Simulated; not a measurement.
# How the lattice of LiMg takes up heat

LiMg (space group Pm3̄m, No. 221), a = 3.414 Å. The phonons behind the curve were computed with PBEsol by linear response on a 4 × 4 × 4 mesh of wavevectors, at the computed lattice constants.

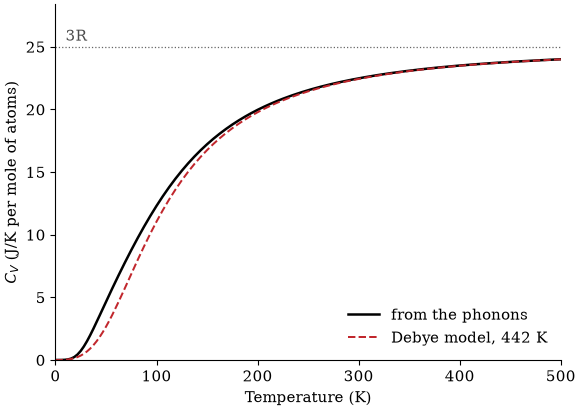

At 300 K the heat capacity is 22.5 J/K per mole of atoms, 90 % of the classical 3R = 24.9. Half of 3R is reached at 101 K and 90 % at 298 K. The highest phonon frequency is 329 cm⁻¹, which corresponds to 473 K: far below that temperature the stiffest modes are hardly excited. The dashed line is a Debye model with 442 K, taken from the second moment of the spectrum. It departs most near 59 K, where it is 2.1 J/K lower than the sum over the computed modes. All of this is harmonic, at constant volume.

The run says nothing on whether this crystal structure is the stable one.

Run time: 1.7 min on 4 threads of Arm Neoverse V2, shared host (DFPT phonons, PBEsol, LiMg, 2 atoms, k-mesh 12×12×12, cutoff 420 eV, q-mesh 4×4×4).
